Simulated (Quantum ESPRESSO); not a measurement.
**Relaxation of cell and atoms of TiO2 (part 1 of 3)**

The run: relaxation of cell and atoms of TiO2 (I4₁/amd, 6 atoms in the cell). Method and program: Kohn-Sham DFT of a periodic cell, vdW-DF3-opt1, PseudoDojo 0.4.1 SR PBE standard, no spin polarisation (Quantum ESPRESSO 7.5).

The structure derives from an entry of the Crystallography Open Database.

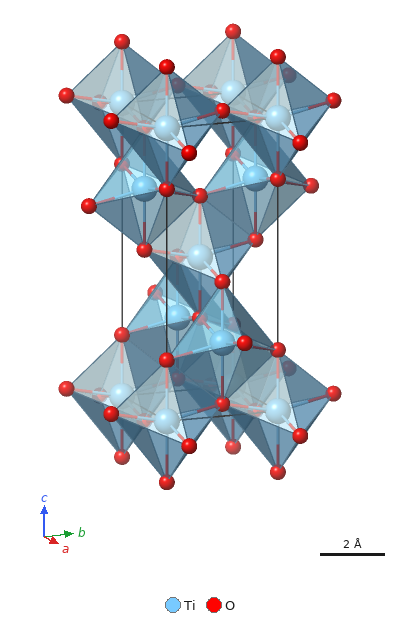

**Figure 1.** The structure as given in the input (polyhedral view of the cell 2 times as large as that of the calculation, set on its symmetry axes, seen slightly off an axis; polyhedra are completed across the faces of the cell).

Key numbers:

```csv
quantity,value
outcome,converged
space group (tolerance 0.01 Å),I4₁/amd (141)
electrons treated,48
free energy,−5041.4495 eV
Fermi energy,8.301 eV
gap on the k-point mesh,2.17 eV
pressure,−0.01 GPa
final volume,67.98 Å³
largest force (length of the vector) at the end,under 0.001 eV/Å
final cell,"a = 5.461 Å, b = 5.461 Å, c = 5.461 Å, α = 139.52°, β = 139.52°, γ = 58.58°"
hardware,"1 thread of AMD EPYC (Zen 3), 24 GiB of memory available, shared host"
wall time,6.3 min
peak memory,0.3 GiB
```

Remarks:

Further notes kept with the run: potentials made for another functional. Notes on the run: SCF correction compared to forces is large. Points of doubt noted for this run: coarse mesh; potentials made for another functional.

The input:
```
&CONTROL
  calculation = 'vc-relax'
  prefix = 'pwscf'
  outdir = './tmp'
  pseudo_dir = './pseudo'
  tprnfor = .true.
  tstress = .true.
  disk_io = 'low'
  nstep = 40
  forc_conv_thr = 0.0004
  etot_conv_thr = 1d-05
/
&SYSTEM
  ibrav = 0
  A = 5.45820374
  nat = 6
  ntyp = 2
  ecutwfc = 84
  nbnd = 33
  input_dft = 'vdw-df3-opt1'
  occupations = 'smearing'
  smearing = 'fd'
  degauss = 0.00367493
/
&ELECTRONS
  conv_thr = 1.2d-09
  electron_maxstep = 120
  mixing_beta = 0.5
/
&IONS
  ion_dynamics = 'bfgs'
/
&CELL
  cell_dynamics = 'bfgs'
  press = 0
  press_conv_thr = 0.3
/
ATOMIC_SPECIES
Ti    47.8670 Ti.upf
O     15.9990 O.upf
CELL_PARAMETERS alat
  -0.3466525051    0.3466525051    0.8715871057
   0.3466525051   -0.3466525051    0.8715871057
   0.3466525051    0.3466525051   -0.8715871057
ATOMIC_POSITIONS alat
Ti     0.0000000000    0.3466525051    0.4357935528
Ti     0.0000000000    0.0000000000    0.0000000000
O      0.0000000000    0.0000000000    1.3804196580
O      0.0000000000    0.3466525051    0.0730389995
O      0.0000000000    0.3466525051    0.7985481062
O      0.0000000000    0.0000000000    0.3627545534
K_POINTS automatic
4 4 4 0 0 0
```

Command:
```bash
OMP_NUM_THREADS=1 pw.x -in pw.in > pw.out
```

What the program printed:
```
This program is part of the open-source Quantum ESPRESSO suite
     for quantum simulation of materials; please cite
         "P. Giannozzi et al., J. Phys.:Condens. Matter 21 395502 (2009);
         "P. Giannozzi et al., J. Phys.:Condens. Matter 29 465901 (2017);
         "P. Giannozzi et al., J. Chem. Phys. 152 154105 (2020);
          URL
     in publications or presentations arising from this work. More details at

     IMPORTANT: XC functional enforced from input :
     Exchange-correlation= VDW-DF3-OPT1
                           (   1   4  45   0   3   0   0)
     Any further DFT definition will be discarded
     Please, verify this is what you really want

     Message from routine setup:
     using ibrav=0 with symmetry is DISCOURAGED, use correct ibrav instead

     G-vector sticks info
     --------------------
     sticks:   dense  smooth     PW     G-vecs:    dense   smooth      PW
     Sum        2433    2433    789                47829    47829    8841

     Using Slab Decomposition

     bravais-lattice index     =            0
     lattice parameter (alat)  =      10.3145  a.u.
     unit-cell volume          =     459.7326 (a.u.)^3
     number of atoms/cell      =            6
     number of atomic types    =            2
     number of electrons       =        48.00
     number of Kohn-Sham states=           33
     kinetic-energy cutoff     =      84.0000  Ry
     charge density cutoff     =     336.0000  Ry
     scf convergence threshold =      1.2E-09
     mixing beta               =       0.5000
     number of iterations used =            8  plain     mixing
     energy convergence thresh.=      1.0E-05
     force convergence thresh. =      4.0E-04
     press convergence thresh. =      3.0E-01
     Exchange-correlation= VDW-DF3-OPT1
                           (   1   4  45   0   3   0   0)
     nstep                     =           40

     celldm(1)=  10.314510  celldm(2)=   0.000000  celldm(3)=   0.000000
     celldm(4)=   0.000000  celldm(5)=   0.000000  celldm(6)=   0.000000

     crystal axes: (cart. coord. in units of alat)
               a(1) = (  -0.346653   0.346653   0.871587 )
               a(2) = (   0.346653  -0.346653   0.871587 )
               a(3) = (   0.346653   0.346653  -0.871587 )

     reciprocal axes: (cart. coord. in units 2 pi/alat)
               b(1) = (  0.000000  1.442367  0.573666 )
               b(2) = (  1.442367  0.000000  0.573666 )
               b(3) = (  1.442367  1.442367  0.000000 )

     PseudoPot. # 1 for Ti read from file:
     Ti.upf
     Pseudo is Norm-conserving + core correction, Zval = 12.0
     Generated using ONCVPSP code by D. R. Hamann
     Using radial grid of 1586 points,  6 beta functions with:
                l(1) =   0
                l(2) =   0
                l(3) =   1
                l(4) =   1
                l(5) =   2
                l(6) =   2

     PseudoPot. # 2 for O  read from file:
     O.upf
     Pseudo is Norm-conserving + core correction, Zval =  6.0
     Generated using ONCVPSP code by D. R. Hamann
     Using radial grid of  936 points,  5 beta functions with:
                l(1) =   0
                l(2) =   0
                l(3) =   1
                l(4) =   1
                l(5) =   2

     atomic species   valence    mass     pseudopotential
     Ti               12.00    47.86700     Ti( 1.00)
     O                 6.00    15.99900     O ( 1.00)

     16 Sym. Ops., with inversion, found ( 8 have fractional translation)

   Cartesian axes

     site n.     atom                  positions (alat units)
         1        Ti     tau(   1) = (   0.0000000   0.3466525   0.4357936  )
         2        Ti     tau(   2) = (   0.0000000   0.0000000   0.0000000  )
         3        O      tau(   3) = (   0.0000000   0.0000000   1.3804197  )
         4        O      tau(   4) = (   0.0000000   0.3466525   0.0730390  )
         5        O      tau(   5) = (   0.0000000   0.3466525   0.7985481  )
         6        O      tau(   6) = (   0.0000000   0.0000000   0.3627546  )

     number of k points=    13  Fermi-Dirac smearing, width (Ry)=  0.0037
                       cart. coord. in units 2pi/alat
        k(    1) = (   0.0000000   0.0000000   0.0000000), wk =   0.0312500
        k(    2) = (   0.3605917   0.3605917   0.0000000), wk =   0.1250000
        k(    3) = (  -0.7211833  -0.7211833   0.0000000), wk =   0.0625000
        k(    4) = (   0.3605917   0.0000000   0.1434165), wk =   0.2500000
        k(    5) = (   0.7211833   0.3605917   0.1434165), wk =   0.5000000
        k(    6) = (  -0.7211833  -0.0000000  -0.2868331), wk =   0.1250000
        k(    7) = (  -0.3605917   0.3605917  -0.2868331), wk =   0.2500000
        k(    8) = (   0.7211833   0.7211833   0.2868331), wk =   0.0625000
        k(    9) = (   0.0000000   0.0000000   0.2868331), wk =   0.0625000
        k(   10) = (  -1.4423666  -0.3605917  -0.1434165), wk =   0.2500000
        k(   11) = (   0.0000000   0.7211833   0.0000000), wk =   0.1250000
        k(   12) = (  -1.0817750  -0.3605917   0.0000000), wk =   0.1250000
        k(   13) = (  -1.4423666  -1.4423666  -0.5736661), wk =   0.0312500

     Dense  grid:    47829 G-vectors     FFT dimensions: (  64,  64,  64)

     Initial potential from superposition of free atoms

     starting charge      47.9968, renormalised to      48.0000

     %%%%%%%%%%%%%%%%%%%%%%%%%%%%%%%%%%%%%%%%%%%%%%%%%%%%%%%%%%%%%%%%%%%%%%%%
     %                                                                      %
     % You are using vdW-DF, which was implemented by the Thonhauser group. %
     % Please cite the following two papers that made this development      %
     % possible and the two reviews that describe the various versions:     %
     %                                                                      %
     %   T. Thonhauser et al., PRL 115, 136402 (2015).                      %
     %   T. Thonhauser et al., PRB 76, 125112 (2007).                       %
     %   K. Berland et al., Rep. Prog. Phys. 78, 066501 (2015).             %
     %   D.C. Langreth et al., J. Phys.: Condens. Matter 21, 084203 (2009). %
     %                                                                      %
     % If you are calculating stress with vdW-DF, please also cite:         %
     %                                                                      %
     %   R. Sabatini et al., J. Phys.: Condens. Matter 24, 424209 (2012).   %
     %                                                                      %
     %%%%%%%%%%%%%%%%%%%%%%%%%%%%%%%%%%%%%%%%%%%%%%%%%%%%%%%%%%%%%%%%%%%%%%%%

     %%%%%%%%%%%%%%%%%%%%%%%%%%%%%%%%%%%%%%%%%%%%%%%%%%%%%%%%%%%%%%%%%%%%%%%%
     %                                                                      %
     %  vdW-DF NEWS:                                                        %
     %                                                                      %
     %  * vdW-DF3 is now available. DOI: 10.1021/acs.jctc.0c00471           %
     %    use with input_dft = 'vdW-DF3-opt1' or 'vdW-DF3-opt2'             %
     %                                                                      %
     %  * Unscreened and range-separated hybrid vdW-DF-cx functionals       %
     %    DOI: 10.1063/1.4986522 and 10.1088/1361-648X/ac2ad2               %
     %    use with input_dft = 'vdW-DF-cx0'    and 'vdW-DF-ahcx'            %
     %  * Unscreened and range-separated hybrid vdW-DF2-b86r functionals    %
     %    DOI: 10.1063/1.4986522 and DOI: 10.1103/PhysRevX.12.041003        %
     %    use with input_dft = 'vdW-DF2-br0' and 'vdW-DF2-ahbr'             %
     %                                                                      %
     %%%%%%%%%%%%%%%%%%%%%%%%%%%%%%%%%%%%%%%%%%%%%%%%%%%%%%%%%%%%%%%%%%%%%%%%

     Starting wfcs are   36 randomized atomic wfcs

     Self-consistent Calculation

     iteration #  1     ecut=    84.00 Ry     beta= 0.50
     Davidson diagonalization with overlap
     ethr =  1.00E-02,  avg # of iterations =  2.0

     total energy              =    -369.44053680 Ry
     estimated scf accuracy    <       2.71415051 Ry

     iteration #  2     ecut=    84.00 Ry     beta= 0.50
     Davidson diagonalization with overlap
     ethr =  5.65E-03,  avg # of iterations =  4.6

     total energy              =    -368.69967162 Ry
     estimated scf accuracy    <       9.11352045 Ry

     iteration #  3     ecut=    84.00 Ry     beta= 0.50
     Davidson diagonalization with overlap
     ethr =  5.65E-03,  avg # of iterations =  2.8

     total energy              =    -370.55832397 Ry
     estimated scf accuracy    <       0.35778388 Ry

     iteration #  4     ecut=    84.00 Ry     beta= 0.50
     Davidson diagonalization with overlap
     ethr =  7.45E-04,  avg # of iterations =  2.0

     total energy              =    -370.50813513 Ry
     estimated scf accuracy    <       0.15050749 Ry

     iteration #  5     ecut=    84.00 Ry     beta= 0.50
     Davidson diagonalization with overlap
     ethr =  3.14E-04,  avg # of iterations =  2.1

     total energy              =    -370.53941424 Ry
     estimated scf accuracy    <       0.00291948 Ry

     iteration #  6     ecut=    84.00 Ry     beta= 0.50
     Davidson diagonalization with overlap
     ethr =  6.08E-06,  avg # of iterations =  6.4

     total energy              =    -370.53847452 Ry
     estimated scf accuracy    <       0.00326090 Ry

     iteration #  7     ecut=    84.00 Ry     beta= 0.50
     Davidson diagonalization with overlap
     ethr =  6.08E-06,  avg # of iterations =  3.6

     total energy              =    -370.53960094 Ry
     estimated scf accuracy    <       0.00204990 Ry

     iteration #  8     ecut=    84.00 Ry     beta= 0.50
     Davidson diagonalization with overlap
     ethr =  4.27E-06,  avg # of iterations =  1.0

     total energy              =    -370.53964187 Ry
     estimated scf accuracy    <       0.00035488 Ry

     iteration #  9     ecut=    84.00 Ry     beta= 0.50
     Davidson diagonalization with overlap
     ethr =  7.39E-07,  avg # of iterations =  2.4

     total energy              =    -370.53964915 Ry
     estimated scf accuracy    <       0.00005784 Ry

     iteration # 10     ecut=    84.00 Ry     beta= 0.50
     Davidson diagonalization with overlap
     ethr =  1.21E-07,  avg # of iterations =  3.2

     total energy              =    -370.53965544 Ry
     estimated scf accuracy    <       0.00000226 Ry

     iteration # 11     ecut=    84.00 Ry     beta= 0.50
     Davidson diagonalization with overlap
     ethr =  4.71E-09,  avg # of iterations =  5.2

     total energy              =    -370.53965610 Ry
     estimated scf accuracy    <       0.00000479 Ry

     iteration # 12     ecut=    84.00 Ry     beta= 0.50
     Davidson diagonalization with overlap
     ethr =  4.71E-09,  avg # of iterations =  2.8

     total energy              =    -370.53965678 Ry
     estimated scf accuracy    <       0.00000001 Ry

     iteration # 13     ecut=    84.00 Ry     beta= 0.50
     Davidson diagonalization with overlap
     ethr =  2.37E-11,  avg # of iterations =  5.6

     total energy              =    -370.53965680 Ry
     estimated scf accuracy    <       0.00000002 Ry

     iteration # 14     ecut=    84.00 Ry     beta= 0.50
     Davidson diagonalization with overlap
     ethr =  2.37E-11,  avg # of iterations =  4.1

     total energy              =    -370.53965680 Ry
     estimated scf accuracy    <          4.9E-09 Ry

     iteration # 15     ecut=    84.00 Ry     beta= 0.50
     Davidson diagonalization with overlap
     ethr =  1.03E-11,  avg # of iterations =  1.0

     End of self-consistent calculation

          k = 0.0000 0.0000 0.0000 (  5979 PWs)   bands (ev):

   -49.1027 -49.0408 -25.6261 -25.3816 -25.3816 -25.3084 -25.3084 -25.2232
   -10.4541  -9.4295  -9.2713  -8.9391   3.1953   3.3151   3.3151   3.6958
     5.0508   5.0508   5.1040   6.3733   6.3785   6.3785   6.6733   6.6733
     9.2767  10.0397  11.1742  11.1742  11.2112  11.2112  12.2890  12.5668
    12.5823

          k = 0.3606 0.3606 0.0000 (  5957 PWs)   bands (ev):

   -49.0914 -49.0477 -25.6198 -25.4728 -25.4125 -25.3634 -25.3028 -25.2171
    -9.9090  -9.1299  -9.0437  -8.7925   2.5477   2.8259   3.0333   3.8829
     4.2604   4.5979   4.7312   5.1517   5.3023   6.1835   6.5354   6.8990
    10.1655  10.3244  10.6968  10.9352  10.9588  11.5193  13.0599  13.9464
    14.0719

          k =-0.7212-0.7212 0.0000 (  5962 PWs)   bands (ev):

   -49.0673 -49.0673 -25.5845 -25.5845 -25.4295 -25.4295 -25.2581 -25.2581
    -9.0691  -9.0691  -8.7202  -8.7202   2.6605   2.6605   2.9189   2.9189
     3.3206   3.3206   4.4828   4.4828   5.0619   5.0619   7.1116   7.1116
    10.5394  10.5394  11.0208  11.0208  12.1105  12.1105  13.8017  13.8017
    14.6739

          k = 0.3606 0.0000 0.1434 (  5976 PWs)   bands (ev):

   -49.0951 -49.0462 -25.6115 -25.4483 -25.3864 -25.3328 -25.3003 -25.2308
   -10.1638  -9.2885  -9.1710  -8.8719   2.6555   3.2097   3.3695   3.6541
     4.5507   4.9760   5.2993   5.4575   5.7868   6.3408   6.3594   6.6217
    10.1473  10.4194  10.5222  10.8006  11.0673  11.5078  12.5603  13.0665
    13.4735

          k = 0.7212 0.3606 0.1434 (  5969 PWs)   bands (ev):

   -49.0793 -49.0575 -25.5983 -25.5318 -25.4234 -25.3884 -25.2837 -25.2419
    -9.5420  -9.0372  -8.8433  -8.8174   2.6249   2.7162   2.9189   3.2987
     3.7871   4.0460   4.5725   4.8270   5.0476   6.1407   6.5770   6.8588
    10.3342  10.4426  10.8369  10.9737  11.6295  11.7813  13.2668  13.8690
    14.4539

          k =-0.7212-0.0000-0.2868 (  5978 PWs)   bands (ev):

   -49.0850 -49.0541 -25.5959 -25.5151 -25.3904 -25.3445 -25.2930 -25.2506
    -9.8893  -9.2008  -8.9352  -8.8430   2.6596   2.8851   3.4428   3.4729
     3.6837   4.9387   5.0778   5.1593   5.1669   6.1785   6.2979   6.5059
    10.4209  10.7357  10.7599  10.8679  11.4952  11.6741  12.6829  13.3085
    13.8268

          k =-0.3606 0.3606-0.2868 (  5980 PWs)   bands (ev):

   -49.0850 -49.0541 -25.5851 -25.4913 -25.4204 -25.3585 -25.2892 -25.2456
    -9.7749  -9.1728  -9.0837  -8.8589   2.5574   2.7543   3.4004   3.6316
     4.0768   4.6381   4.8063   4.9737   5.6221   6.2385   6.4037   6.8741
    10.1450  10.5145  10.5686  10.7885  11.1521  11.3720  12.9453  13.7033
    14.2228

          k = 0.7212 0.7212 0.2868 (  5936 PWs)   bands (ev):

   -49.0673 -49.0673 -25.5845 -25.5845 -25.4295 -25.4295 -25.2581 -25.2581
    -9.0690  -9.0690  -8.7204  -8.7204   2.7865   2.7865   2.8570   2.8570
     3.2954   3.2954   4.1382   4.1382   5.5437   5.5437   6.9076   6.9076
    10.7727  10.7727  10.8048  10.8048  12.1055  12.1055  13.7919  13.7919
    14.6967

          k = 0.0000 0.0000 0.2868 (  5978 PWs)   bands (ev):

   -49.0937 -49.0499 -25.5688 -25.3953 -25.3953 -25.2946 -25.2946 -25.2841
   -10.2769  -9.4692  -9.3432  -9.0300   3.3589   3.3589   3.3634   3.4795
     5.0624   5.0624   5.5219   6.0300   6.0708   6.0708   6.9074   6.9074
     9.3818   9.9208  11.0221  11.0221  11.3704  11.3704  12.1362  12.4429
    12.6867

          k =-1.4424-0.3606-0.1434 (  5994 PWs)   bands (ev):

   -49.0816 -49.0598 -25.5402 -25.4667 -25.3985 -25.3453 -25.2880 -25.2744
    -9.9150  -9.4042  -9.2218  -8.9822   2.5920   3.4273   3.5005   3.6208
     4.5428   4.8644   4.9191   5.6697   5.7738   6.4324   6.4779   6.5223
    10.0049  10.5448  10.5673  10.7426  10.9565  11.5844  12.4219  13.1679
    13.2368

          k = 0.0000 0.7212 0.0000 (  5988 PWs)   bands (ev):

   -49.0850 -49.0541 -25.6043 -25.4961 -25.3904 -25.3627 -25.2930 -25.2430
    -9.8910  -9.1994  -8.9040  -8.8742   2.6584   2.9008   3.3003   3.4406
     4.0509   4.4708   4.9888   5.1164   5.9685   6.0118   6.2281   6.2984
    10.5478  10.5875  10.8189  10.8653  11.5589  11.6335  12.6818  13.3041
    13.7430

          k =-1.0818-0.3606 0.0000 (  5976 PWs)   bands (ev):

   -49.0696 -49.0696 -25.5258 -25.5258 -25.3967 -25.3967 -25.2733 -25.2733
    -9.4608  -9.4608  -8.9921  -8.9921   2.6211   2.6211   3.6524   3.6524
     4.2903   4.2903   4.8099   4.8099   5.8918   5.8918   6.7349   6.7349
    10.2826  10.2826  10.7466  10.7466  11.2116  11.2116  13.2133  13.2133
    14.3654

          k =-1.4424-1.4424-0.5737 (  6014 PWs)   bands (ev):
```
